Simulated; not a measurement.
# Phonon dispersion of In₂Au

In₂Au in the cubic space group Fm3̄m, a = 6.538 Å. The plot shows phonons computed with PBEsol by density-functional perturbation theory on 3 × 3 × 3 wavevectors (a plane-wave cutoff of 420 eV and 9 × 9 × 9 k-points), at the computed lattice constants.

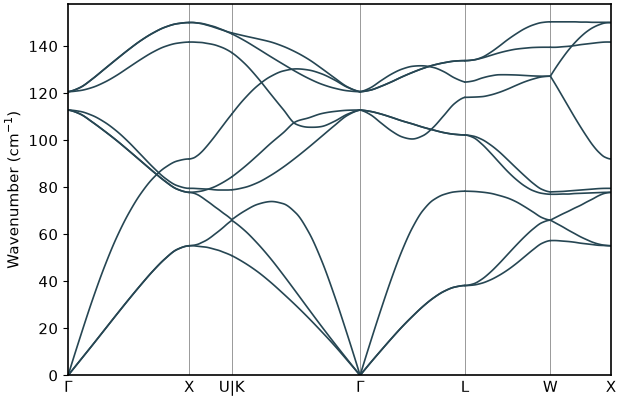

The primitive cell holds three atoms, which makes nine branches: three acoustic ones and six optical ones. The highest frequency on these lines is 150 cm⁻¹, at X and W. Along Γ–X, for example, the two lowest branches coincide: they are the transverse acoustic pair, which reaches 55.1 cm⁻¹ at X. The slopes of the acoustic branches next to Γ give speeds of sound towards X of 1.3 km/s for the two transverse waves and 3.2 km/s for the longitudinal one.

| point | frequencies (cm⁻¹) |
| --- | --- |
| Γ | 0.0 (3×), 113 (3×), 121 (3×) |
| X | 55.1 (2×), 77.8 (2×), 79.5, 92.0, 142, 150 (2×) |
| U, K | 50.9, 65.9, 66.2, 78.9, 84.4, 111, 137, 145, 146 |
| L | 38.2 (2×), 78.3, 102 (2×), 118, 125, 134 (2×) |
| W | 57.3, 66.0 (2×), 77.0, 78.0, 127 (2×), 140, 150 |

The run (DFPT phonons and electron-phonon coupling, PBEsol, In2Au, 3 atoms, k-mesh 9×9×9, cutoff 420 eV, q-mesh 3×3×3, dense mesh 12×12×12) took 5.6 min on 8 threads of Arm Neoverse V1, shared host.
